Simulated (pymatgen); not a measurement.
# MgCd with part of its Mg replaced by Ca

MgCd, orthorhombic, space group Pmma (No. 51); a = 5.005 Å, b = 3.227 Å and c = 5.277 Å. Kinematic patterns for Mo Kα radiation (0.7107 Å), with 10 %, 20 % and 40 % of the Mg atoms replaced at random by Ca. Each pattern is scaled to its strongest line.

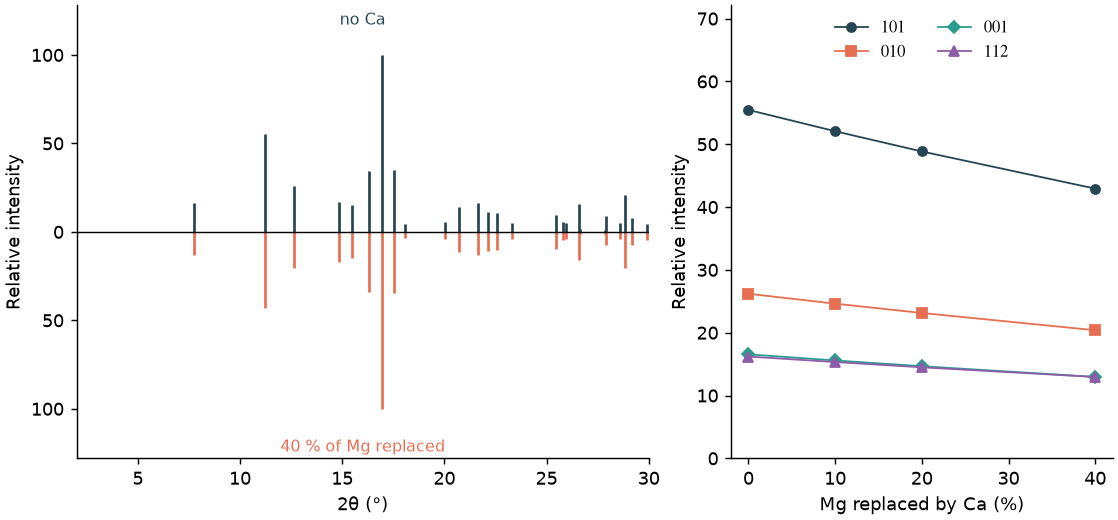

(101) at 11.23° changes most, from 55 % of the strongest line to 43 %. Ca has 20 electrons, Mg 12, so the site scatters X-rays more strongly, and lines in which it adds to or cancels the other atoms grow or fade. The cell was kept fixed, so the lines stay where they are; in a real solid solution the lattice constants would change too and shift them.

Unless a measurement is named, the values are calculated.

Run times and hardware (pymatgen, X-ray powder pattern, MgCd): 4 runs, 1.7 to 1.8 s each, on 1 thread of AMD EPYC 9R14 (Zen 4), shared host.
